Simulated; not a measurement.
# Pnnm (COD entry) AlH3, size series (24 atoms): a short ab initio trajectory

Wanted: a short trajectory of Pnnm (COD entry) AlH3, size series (24 atoms) with its pair distributions.

Method: Kohn-Sham DFT, RPBE, PAW (set soft_2), plane waves.

**1. The structure**

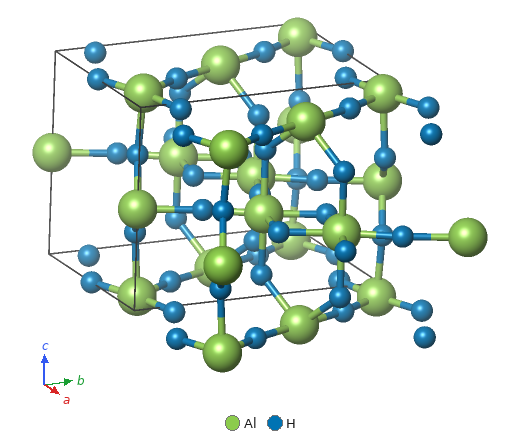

Start, viewed slightly off an axis; aluminium green, hydrogen blue. 2×1×1 cells are drawn. Bonds to atoms that aren't drawn are left out. Some periodic images of atoms are drawn too.

Limits known from the start: The cell is under 6 Å thick along two periodic directions, so every atom has periodic images of itself close by, which move with it and show among its neighbours and in g(r).

**2. Single point at the start**

The forces at the start show how far the geometry lies from a minimum of this functional.

The input, input.yaml:

```yaml
crystal:
  lattice:
    - [5.3806, 0.0, 0.0]
    - [0.0, 7.3555, 0.0]
    - [0.0, 0.0, 5.7751]
  atoms:
    - { symbol: Al, position: [0.0, 0.0, 0.5] }
    - { symbol: Al, position: [0.5, 0.5, 0.0] }
    - { symbol: Al, position: [0.78742, 0.08486, 0.0] }
    - { symbol: Al, position: [0.21258, 0.91514, 0.0] }
    - { symbol: Al, position: [0.71258, 0.58486, 0.5] }
    - { symbol: Al, position: [0.28742, 0.41514, 0.5] }
    - { symbol: H, position: [0.0, 0.5, 0.5] }
    - { symbol: H, position: [0.5, 0.0, 0.0] }
    - { symbol: H, position: [0.7622, 0.0777, 0.3088] }
    - { symbol: H, position: [0.2378, 0.9223, 0.3088] }
    - { symbol: H, position: [0.7378, 0.5777, 0.1912] }
    - { symbol: H, position: [0.2622, 0.4223, 0.1912] }
    - { symbol: H, position: [0.2378, 0.9223, 0.6912] }
    - { symbol: H, position: [0.7622, 0.0777, 0.6912] }
    - { symbol: H, position: [0.2622, 0.4223, 0.8088] }
    - { symbol: H, position: [0.7378, 0.5777, 0.8088] }
    - { symbol: H, position: [0.0936, 0.1302, 0.0] }
    - { symbol: H, position: [0.9064, 0.8698, 0.0] }
    - { symbol: H, position: [0.4064, 0.6302, 0.5] }
    - { symbol: H, position: [0.5936, 0.3698, 0.5] }
    - { symbol: H, position: [0.625, 0.2775, 0.0] }
    - { symbol: H, position: [0.375, 0.7225, 0.0] }
    - { symbol: H, position: [0.875, 0.7775, 0.5] }
    - { symbol: H, position: [0.125, 0.2225, 0.5] }
kpoints:
  mp_grid: { grid: [2, 1, 2] }
hamiltonian:
  xc: rpbe
scf:
  occupations: { method: fixed }
output:
  forces: true
```

The run is started by

```
$ dft run input.yaml --threads 4 --pin off --max-ram 8192MiB --backend cpu --events-out ev --progress --plain --runs-dir out
```

Numbers of over 12 decimals in the logs are rounded to 6 here.

The log of the run:

```text
Engine: dft, aarch64-unknown-linux-gnu
Pseudopotentials: kind: paw
Pseudopotential: Al, paw, valence charge 3, recommended cutoff 420 eV (normal), Al.paw
Pseudopotential: H, paw, valence charge 1, recommended cutoff 420 eV (normal), H.paw
[... 5 lines on functional and potentials left out ...]
Crystal: 24 atoms, lattice volume = 228.561 Å³
Basis set: ecut = 420 eV, 4455 PW (Γ), exchange–correlation on 72×100×80 points (8 copies of the dense FFT grid, shifted against one another)
Bands: 42, of which v1, the nominal top of the filled ones, is band 18 counted from 1 (17 counted from 0)
Symmetry: 8 space group operations
Space group: Pnnm (ITA 58), of the structure as read, at distance tolerance 6.1e-5 Å
k-points: 4
[... 6 lines on functional and potentials left out ...]
Initial density: superposition of atomic densities (neutral atoms: chi_scale 0, normalization atom), corrected by the library's trained network
Initial wavefunctions: pseudopotential atomic-orbital guess
Functional: x = rpbe, c = pbe(β = 0.066725)
SCF iter   1: F=—  HF=-3528.805465 eV  |F-HF|=—  |Δ(HF+E_count)|=         —  Δρ=6.38e-3  dr2=9.72e-2  ethr=1.77e-3  ⟨swp⟩=4.8  Hψ=633  notcnv=0  defer=86
preconditioner: auto → Resta (q_TF=auto, 2.005 Å⁻¹)  ε∞=2.7  [insulator: Δε(μ)=3.491 eV  Ē_g=11.201 eV  n_scr=28 (ndim 8)  ℏωp=14.7 eV  f_vac=0.000  ε∞_Penn≈2.7]
SCF iter   2: F=—  HF=-3528.782213 eV  |F-HF|=—  |Δ(HF+E_count)|=   2.33e-2  Δρ=2.88e-3  dr2=2.04e-2  ethr=2.70e-4  ⟨swp⟩=1.8  Hψ=206  notcnv=0  defer=86
SCF iter   3: F=—  HF=-3528.779226 eV  |F-HF|=—  |Δ(HF+E_count)|=   2.99e-3  Δρ=4.32e-4  dr2=4.75e-4  ethr=5.67e-5  ⟨swp⟩=2.2  Hψ=162  notcnv=0  defer=24
automatic band count: iteration 3 solves 26 bands in place of 42: the levels show a gap, and the empty bands left out lie too high to hold charge; the band table lists the bands solved (type scf.n_extra_bands for more)
SCF iter   4: F=—  HF=-3528.779841 eV  |F-HF|=—  |Δ(HF+E_count)|=   6.15e-4  Δρ=9.21e-5  dr2=3.07e-5  ethr=1.32e-6  ⟨swp⟩=2.2  Hψ=184  notcnv=0  defer=24
SCF iter   5: F=—  HF=-3528.779807 eV  |F-HF|=—  |Δ(HF+E_count)|=   3.44e-5  Δρ=1.78e-5  dr2=7.68e-7  ethr=8.52e-8  ⟨swp⟩=2.0  Hψ=172  notcnv=0  defer=22
SCF iter   6: F=-3528.779810 eV  HF=-3528.779810 eV  |F-HF|=7.87e-8  |Δ(HF+E_count)|=   2.98e-6  Δρ=3.72e-6  dr2=2.78e-8  ethr=2.78e-10  ⟨swp⟩=5.0  Hψ=392  notcnv=0
SCF 1 converged in 6 iterations: F = -3528.779810 eV  dr2 = 2.78e-8
  greatest PAW one-centre occupation: 0.388 electrons in one spin orbital (limit 2), on the Al atom at site 5 (counted from 0), in its partial waves of l = 0
SCF converged after 6 iterations
Free energy (F): -3528.779810 eV
Harris-Foulkes:  -3528.779810 eV  (|F-HF|=7.87e-8)
Internal energy: -3528.779810 eV  (E = F + TS)
E sigma→0 (E₀):  -3528.779810 eV
Fermi energy:    0.811881 eV
--- Per-component energies (eV) ---
  E_band       = -97.411036
  E_kinetic    = 401.003729
  E_local      = -376.892367  (includes V_loc(G=0)·N_el)
  E_nonlocal   = 82.882786
  E_hartree    = 107.821886
  E_xc         = -406.581958
  E_vxc        = -387.680781  (∫ρ·V_xc dr)
  E_paw        = -2830.074627  (= ΣΔE_a)
  E_vpaw       = -32.344630  (= ΣTr[D̂ρ^β])
  E_aug_tail   = -0.023507  (compensation charges beyond the density's cutoff)
  E_ewald      = -506.812185
  E_core_change = -0.103568  (= ΣΔE_core)
  E_smearing   = -0.000000  (= −TS)
  E_closure    = 0.000000  (closes the sum)
  Σ components = -3528.779810   (vs F -3528.779810, Δ=0.00e0)
--- Forces (eV/Å), atoms counted from 1 ---
  atom   1  Al     0.00000000     0.00000000     0.00000000
  atom   2  Al     0.00000000     0.00000000     0.00000000
  atom   3  Al    -0.60188010    -0.03664058     0.00000000
  atom   4  Al     0.60188010     0.03664058     0.00000000
  atom   5  Al     0.60188010    -0.03664058     0.00000000
  atom   6  Al    -0.60188010     0.03664058     0.00000000
  atom   7  H     -0.00000000     0.00000000     0.00000000
  atom   8  H      0.00000000     0.00000000     0.00000000
  atom   9  H      0.59166357    -0.15052937    -0.30504377
  atom  10  H     -0.59166357     0.15052937    -0.30504377
  atom  11  H     -0.59166357    -0.15052937     0.30504377
  atom  12  H      0.59166357     0.15052937     0.30504377
  atom  13  H     -0.59166357     0.15052937     0.30504377
  atom  14  H      0.59166357    -0.15052937     0.30504377
[...]
atom  23  H     -0.14801083     0.79104507     0.00000000
  atom  24  H      0.14801083    -0.79104507     0.00000000
  max |Σ_I F_I| component: 1.11e-16 eV/Å
```

Elapsed: 0.97 s, on 4 threads of Arm Neoverse V2, shared host; peak memory 0.44 GiB; 2 s of CPU time.

Reading the cycles: dr2 is the Hartree energy of the density residual (eV), the measure of convergence; HF is the Harris–Foulkes estimate of the energy, which meets the free energy F at convergence.

Read from the output:

| Quantity | Value |
| --- | --- |
| free energy | -3528.7798 eV |
| free energy per atom | -147.0325 eV/atom |
| SCF cycles | 6 |
| r.m.s. force component | 0.3733 eV/Å |
| longest force | 0.8048 eV/Å |
| Fermi energy | 0.8119 eV |

The r.m.s. force component of 0.37 eV/Å sets the starting point.

Length of the force by element:

| element | coordination | atoms | mean length of the force (eV/Å) | spread | least | most |
| --- | --- | --- | --- | --- | --- | --- |
| Al | all | 6 | 0.402 | 0.284 | 0 | 0.603 |
| H | all | 18 | 0.649 | 0.235 | 0 | 0.805 |

**3. Dynamics at 400 K**

Without a thermostat the total energy must stay constant, which tests forces and time step. The time step is 0.5 fs, short enough for the stretching of bonds to hydrogen.

Changes to input.yaml since step 2:

```diff
@@ -15 +15,8 @@
   forces: true
+md:
+  timestep: 0.5
+  n_steps: 1600
+  ensemble: nve
+  temperature: 400
+  initial_velocities: maxwell_boltzmann
+  seed: 7840
```

The log of the run:

```text
Warning: md: disabling space-group detection — thermal motion breaks the input geometry's symmetry, so no spatial operation reduces the k-mesh or symmetrises the density; time reversal is kept, so that k and −k are solved as one point where they differ and the mesh holds both, and exact exchange and, on two spinor components, a DFT+U term hold to it where the run has them: [...]
[...]
Crystal: 24 atoms, lattice volume = 228.561 Å³
Basis set: ecut = 420 eV, 4455 PW (Γ), exchange–correlation on 72×100×80 points (8 copies of the dense FFT grid, shifted against one another)
Bands: 42, of which v1, the nominal top of the filled ones, is band 18 counted from 1 (17 counted from 0)
Symmetry: 1 space group operations
k-points: 4
[...]
SCF iter   1: F=—  HF=-3528.805465 eV  |F-HF|=—  |Δ(HF+E_count)|=         —  Δρ=6.38e-3  dr2=9.72e-2  ethr=1.77e-3  ⟨swp⟩=4.8  Hψ=633  notcnv=0  defer=86
[...]
SCF iter   7: F=-3528.779810 eV  HF=-3528.779810 eV  |F-HF|=2.81e-9  |Δ(HF+E_count)|=   9.62e-8  Δρ=6.58e-7  dr2=9.98e-10  ethr=6.67e-11  ⟨swp⟩=4.5  Hψ=343  notcnv=0
SCF 1 converged in 7 iterations: F = -3528.779810 eV  dr2 = 9.98e-10
[...]
md step     0: t =     0.00 fs  T =   400.0 K  F+E_penalty+E_count = -3528.77980986 eV  E_kin = 1.189192 eV  conserved = -3527.59061787 eV  (7 SCF iters)
[... from here on, the SCF cycles and remarks between the steps are left out ...]
md step     1: t =     0.50 fs  T =   396.5 K  F+E_penalty+E_count = -3528.76931858 eV  E_kin = 1.178814 eV  conserved = -3527.59050476 eV  (6 SCF iters)
md step     2: t =     1.00 fs  T =   391.7 K  F+E_penalty+E_count = -3528.75480168 eV  E_kin = 1.164463 eV  conserved = -3527.59033879 eV  (6 SCF iters)
md step     3: t =     1.50 fs  T =   386.4 K  F+E_penalty+E_count = -3528.73882032 eV  E_kin = 1.148671 eV  conserved = -3527.59014952 eV  (7 SCF iters)
md step     4: t =     2.00 fs  T =   381.6 K  F+E_penalty+E_count = -3528.72433335 eV  E_kin = 1.134366 eV  conserved = -3527.58996690 eV  (7 SCF iters)
md step     5: t =     2.50 fs  T =   378.2 K  F+E_penalty+E_count = -3528.71424068 eV  E_kin = 1.124423 eV  conserved = -3527.58981726 eV  (4 SCF iters)
md step     6: t =     3.00 fs  T =   377.1 K  F+E_penalty+E_count = -3528.71092841 eV  E_kin = 1.121205 eV  conserved = -3527.58972322 eV  (3 SCF iters)
md step     7: t =     3.50 fs  T =   378.8 K  F+E_penalty+E_count = -3528.71589782 eV  E_kin = 1.126198 eV  conserved = -3527.58969975 eV  (4 SCF iters)
md step     8: t =     4.00 fs  T =   383.4 K  F+E_penalty+E_count = -3528.72953645 eV  E_kin = 1.139786 eV  conserved = -3527.58975046 eV  (3 SCF iters)
md step     9: t =     4.50 fs  T =   390.6 K  F+E_penalty+E_count = -3528.75105386 eV  E_kin = 1.161186 eV  conserved = -3527.58986748 eV  (3 SCF iters)
md step    10: t =     5.00 fs  T =   399.8 K  F+E_penalty+E_count = -3528.77857132 eV  E_kin = 1.188537 eV  conserved = -3527.59003406 eV  (6 SCF iters)
md step    11: t =     5.50 fs  T =   410.1 K  F+E_penalty+E_count = -3528.80932804 eV  E_kin = 1.219093 eV  conserved = -3527.59023547 eV  (3 SCF iters)
md step    12: t =     6.00 fs  T =   420.3 K  F+E_penalty+E_count = -3528.83996213 eV  E_kin = 1.249504 eV  conserved = -3527.59045767 eV  (3 SCF iters)
md step    13: t =     6.50 fs  T =   429.3 K  F+E_penalty+E_count = -3528.86683062 eV  E_kin = 1.276156 eV  conserved = -3527.59067429 eV  (3 SCF iters)
md step    14: t =     7.00 fs  T =   435.7 K  F+E_penalty+E_count = -3528.88633919 eV  E_kin = 1.295475 eV  conserved = -3527.59086428 eV  (3 SCF iters)
md step    15: t =     7.50 fs  T =   438.7 K  F+E_penalty+E_count = -3528.89526390 eV  E_kin = 1.304249 eV  conserved = -3527.59101499 eV  (3 SCF iters)
md step    16: t =     8.00 fs  T =   437.2 K  F+E_penalty+E_count = -3528.89104369 eV  E_kin = 1.299932 eV  conserved = -3527.59111210 eV  (3 SCF iters)
md step    17: t =     8.50 fs  T =   430.8 K  F+E_penalty+E_count = -3528.87202366 eV  E_kin = 1.280880 eV  conserved = -3527.59114408 eV  (3 SCF iters)
md step    18: t =     9.00 fs  T =   419.3 K  F+E_penalty+E_count = -3528.83762956 eV  E_kin = 1.246525 eV  conserved = -3527.59110459 eV  (4 SCF iters)
md step    19: t =     9.50 fs  T =   402.8 K  F+E_penalty+E_count = -3528.78845942 eV  E_kin = 1.197466 eV  conserved = -3527.59099325 eV  (3 SCF iters)
md step    20: t =    10.00 fs  T =   381.9 K  F+E_penalty+E_count = -3528.72628520 eV  E_kin = 1.135469 eV  conserved = -3527.59081585 eV  (7 SCF iters)
md step    21: t =    10.50 fs  T =   357.7 K  F+E_penalty+E_count = -3528.65396569 eV  E_kin = 1.063383 eV  conserved = -3527.59058264 eV  (3 SCF iters)
md step    22: t =    11.00 fs  T =   331.3 K  F+E_penalty+E_count = -3528.57528099 eV  E_kin = 0.984973 eV  conserved = -3527.59030819 eV  (3 SCF iters)
md step    23: t =    11.50 fs  T =   304.3 K  F+E_penalty+E_count = -3528.49469856 eV  E_kin = 0.904688 eV  conserved = -3527.59001023 eV  (3 SCF iters)
[...]
md step  1593: t =   796.50 fs  T =   363.5 K  F+E_penalty+E_count = -3528.67017845 eV  E_kin = 1.080742 eV  conserved = -3527.58943660 eV  (3 SCF iters)
md step  1594: t =   797.00 fs  T =   365.5 K  F+E_penalty+E_count = -3528.67578701 eV  E_kin = 1.086535 eV  conserved = -3527.58925165 eV  (3 SCF iters)
md step  1595: t =   797.50 fs  T =   368.3 K  F+E_penalty+E_count = -3528.68412940 eV  E_kin = 1.095007 eV  conserved = -3527.58912198 eV  (3 SCF iters)
md step  1596: t =   798.00 fs  T =   372.7 K  F+E_penalty+E_count = -3528.69715289 eV  E_kin = 1.108071 eV  conserved = -3527.58908184 eV  (3 SCF iters)
md step  1597: t =   798.50 fs  T =   378.9 K  F+E_penalty+E_count = -3528.71548511 eV  E_kin = 1.126346 eV  conserved = -3527.58913932 eV  (3 SCF iters)
md step  1598: t =   799.00 fs  T =   386.5 K  F+E_penalty+E_count = -3528.73828996 eV  E_kin = 1.149011 eV  conserved = -3527.58927860 eV  (3 SCF iters)
md step  1599: t =   799.50 fs  T =   394.9 K  F+E_penalty+E_count = -3528.76348430 eV  E_kin = 1.174016 eV  conserved = -3527.58946808 eV  (3 SCF iters)
md step  1600: t =   800.00 fs  T =   403.2 K  F+E_penalty+E_count = -3528.78822422 eV  E_kin = 1.198559 eV  conserved = -3527.58966531 eV  (6 SCF iters)
SCF converged after 6 iterations
Free energy (F): -3528.788224 eV
[...]
Internal energy: -3528.788224 eV  (E = F + TS)
E sigma→0 (E₀):  -3528.788224 eV
Fermi energy:    0.875568 eV
[...]
--- Forces (eV/Å), atoms counted from 1 ---
  atom   1  Al    -0.39185273     0.12501073     0.55675100
  atom   2  Al     0.17506598     0.60376050    -0.10026988
  atom   3  Al    -0.30162969     0.38280284    -0.36853650
  atom   4  Al    -0.91007011    -0.47418414     0.34591570
  atom   5  Al     0.42495213     0.45017820     0.03226824
  atom   6  Al     0.62400059     0.37051118     0.65524112
  atom   7  H     -0.16865152     0.31198647    -0.30751704
  atom   8  H      0.27482594     0.11120974    -0.06061330
  atom   9  H      0.04852341    -0.23926555     0.07313147
  atom  10  H     -0.48352046    -0.11853562     0.21315673
  atom  11  H      0.12828429     0.15942401     1.30614566
  atom  12  H      0.05455946     0.15214436    -0.49852611
  atom  13  H     -0.15003701     0.24783359    -1.06499401
  atom  14  H      0.55395790    -0.42074491     0.03338874
[...]
atom  23  H      0.75973924     0.60339797    -0.37599970
  atom  24  H      0.07395355     0.19043194     0.04403352
  max |Σ_I F_I| component: 4.13e-5 eV/Å
--- MD trajectory: 1600 steps, t = 0.0 → 800.0 fs ---
  final state: T = 403.2 K   F+E_penalty+E_count = -3528.78822422 eV   E_kin = 1.198559 eV
  conserved energy: peak-to-peak 3.946e-3 eV (1.644e-4 eV/atom) over 800.0 fs
```

Run time: 7.8 min. Hardware: 4 threads; peak memory 0.46 GiB.

The program notes that it switched symmetry off.

Rows from the run:

| time (fs) | T (K) | potential (meV/atom) | conserved (meV/atom) |
| --- | --- | --- | --- |
| 0.0 | 400 | 0.0 | 0.00 |
| 53.5 | 372 | 3.4 | 0.00 |
| 106.5 | 321 | 9.8 | 0.02 |
| 160.0 | 338 | 7.7 | 0.01 |
| 213.5 | 334 | 8.2 | 0.03 |
| 266.5 | 346 | 6.7 | 0.04 |
| 320.0 | 383 | 2.2 | 0.02 |
| 373.5 | 343 | 7.1 | 0.01 |
| 426.5 | 307 | 11.6 | 0.03 |
| 480.0 | 318 | 10.2 | 0.07 |
| 533.5 | 331 | 8.6 | 0.03 |
| 586.5 | 468 | -8.5 | 0.00 |
| 640.0 | 381 | 2.3 | 0.03 |
| 693.5 | 329 | 8.9 | 0.03 |
| 746.5 | 348 | 6.5 | 0.05 |
| 800.0 | 403 | -0.4 | 0.04 |

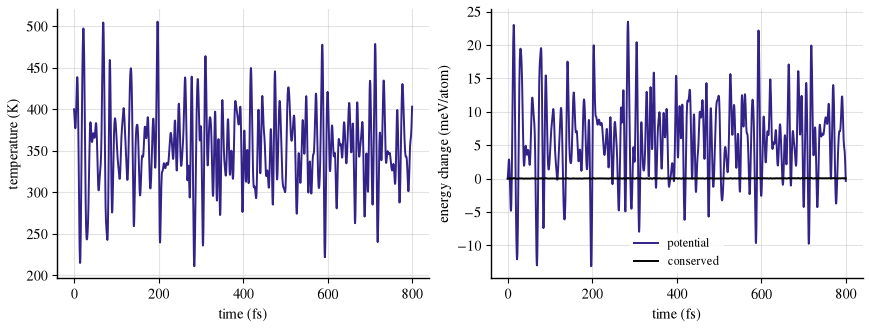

Temperature and energies against time.

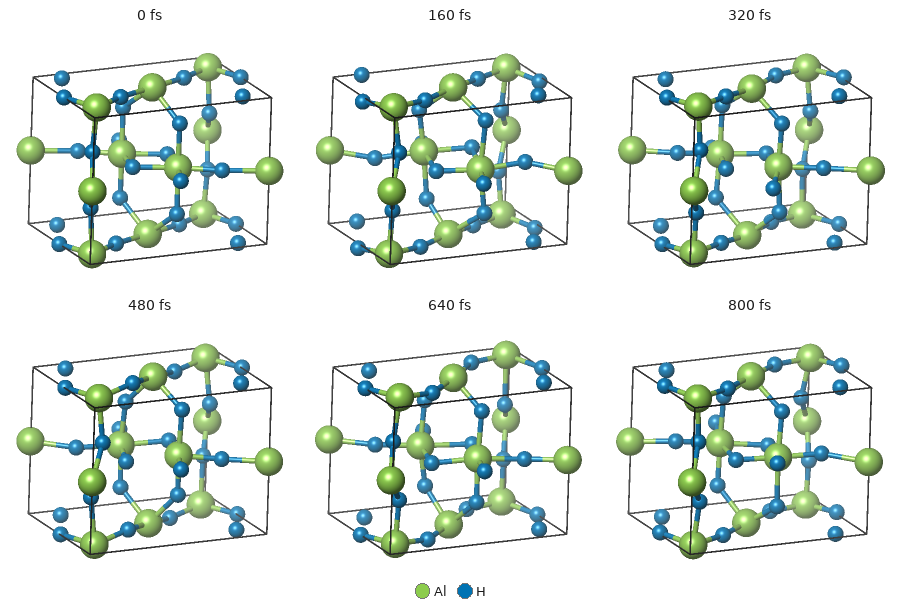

6 frames of the run. Bonds to atoms that aren't drawn are left out.

Mean square displacement from the first frame to the last: Al 0.0062 Å², H 0.098 Å².

Positions (Å) and forces (eV/Å) at 800.0 fs:

```xyz
24
Lattice="5.381 0.000 0.000 0.000 7.356 0.000 0.000 0.000 5.775" Properties=species:S:1:pos:R:3:forces:R:3 pbc="T T T"
Al    0.031   -0.031    2.856   -0.392    0.125    0.557
Al    2.622    3.654    0.025    0.175    0.604   -0.100
Al    4.309    0.639   -0.019   -0.302    0.383   -0.368
Al    1.238    6.786   -0.006   -0.910   -0.474    0.346
Al    3.772    4.327    2.883    0.425    0.450    0.032
Al    1.492    2.996    2.908    0.624    0.370    0.655
H    -0.049    3.559    3.191   -0.169    0.312   -0.307
H     2.744    0.004    0.080    0.275    0.111   -0.061
H     4.419    0.800    1.706    0.049   -0.239    0.073
H     1.261    6.851    1.726   -0.483   -0.118    0.213
H     3.815    4.330    0.960    0.128    0.159    1.306
H     1.560    2.926    1.262    0.055    0.152   -0.498
H     0.998    6.575    4.154   -0.150    0.248   -1.065
H     4.198    0.773    3.997    0.554   -0.421    0.033
H     1.512    3.087    4.749   -0.149   -0.280   -0.943
H     3.651    4.493    4.631   -0.122   -0.347   -0.165
H     0.580    1.119   -0.070    0.073   -0.389    0.004
H     4.813    6.327   -0.045    0.455    0.489    0.283
H     2.143    4.691    2.826   -0.621   -0.055   -0.069
H     3.327    2.795    2.807   -0.857   -1.189    0.154
H     3.552    2.246   -0.025    0.353   -0.559    0.027
H     1.595    5.135    0.020    0.157   -0.126    0.225
H     4.193    5.934    2.980    0.760    0.603   -0.376
H     1.080    1.351    3.029    0.074    0.190    0.044
```

The mean square displacement by time lag:

| time lag (fs) | Al (Å²) | H (Å²) |
| --- | --- | --- |
| 0 | 1.1e-5 | 2.3e-4 |
| 17 | 0.00735 | 0.0872 |
| 50 | 0.0213 | 0.0750 |
| 67 | 0.0272 | 0.0767 |
| 100 | 0.0267 | 0.0917 |
| 117 | 0.0234 | 0.0849 |
| 134 | 0.0212 | 0.0665 |
| 166 | 0.0226 | 0.0823 |
| 184 | 0.0222 | 0.0788 |
| 216 | 0.0179 | 0.0868 |
| 234 | 0.0134 | 0.0802 |
| 266 | 0.0117 | 0.0804 |
| 283 | 0.0147 | 0.0796 |
| 300 | 0.0194 | 0.0743 |
| 333 | 0.0250 | 0.0801 |
| 350 | 0.0251 | 0.0884 |
| 383 | 0.0196 | 0.0625 |
| 400 | 0.0212 | 0.0947 |

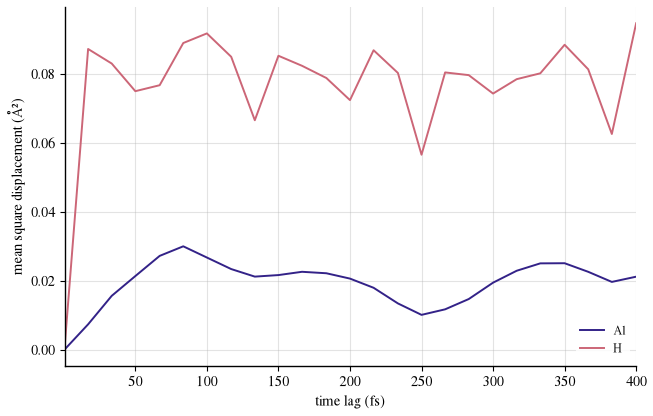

Mean square displacement, plotted against time lag.

The drift taken off is the plain mean over atoms, not the centre of mass, so with hydrogen in the cell the heavy atoms' values at short lags are too large.

Over the second half of 800 fs the temperature averages 353 K with swings of 43 K r.m.s. The conserved energy stays within 0.16 meV/atom, peak to peak. From first frame to last H has the largest mean square displacement, 0.098 Å² at the end; the farthest move is 0.57 Å. Over this window the atoms only vibrate about their places. The run spans 0.80 ps, too short for its means to be equilibrium values.

(Continued in part 2 of 2.)

[Logs are printed without paths, hosts, clocks, repeated set-up lines and the standing remarks that a program may print on its own settings, such as how far it seeks lower states.]

[Hosts, paths, dates, database ids (printed as entryN), source tags and the programs' standing remarks are cut or masked in the printed files.]
